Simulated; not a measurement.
# HgS: reflectivity and absorption

HgS, trigonal, space group P3₂21 (No. 154); a = 4.145 Å and c = 9.496 Å. The program computed the response with PBEsol and spin–orbit coupling, for independent particles, on a mesh of 9 × 9 × 3 k-points with the bands interpolated in between, with Gaussian lines of 0.17 eV full width. The curves follow from the dielectric function for the field along the optic axis.

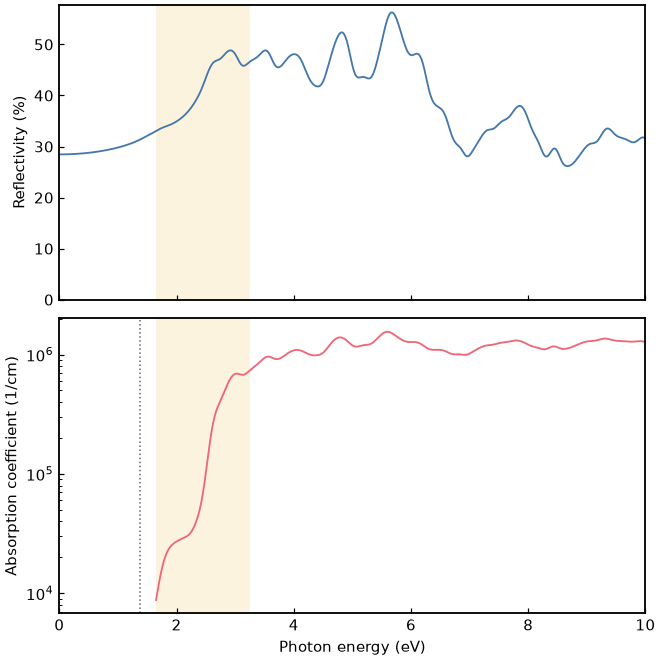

At normal incidence a surface in air reflects 29.8 % of light of 1.0 eV. In the range shown reflectivity peaks at 5.7 eV with 56 %. The dotted line marks the smallest vertical gap, 1.38 eV. The absorption curve is drawn from 1.6 eV on, since nearer the gap the width of the lines shapes it. At 2.5 eV the coefficient is 100000 per cm, so the intensity falls to 1/e within 98.1 nm. Visible light is shaded.

Excitons are missing, so measured absorption is stronger near its onset. Local fields are left out too. The gap of PBEsol is as a rule too small: direct transitions that show just above it here may need more energy in the real crystal.

Cost of the run (SCF, optical response and bands, PBEsol, spin-orbit, HgS, 6 atoms, k-mesh 6×6×3, cutoff 420 eV, dense mesh 9×9×3): 54 min of wall time on 4 threads of Intel Xeon at 2.50GHz (Skylake/Cascade Lake), shared host.
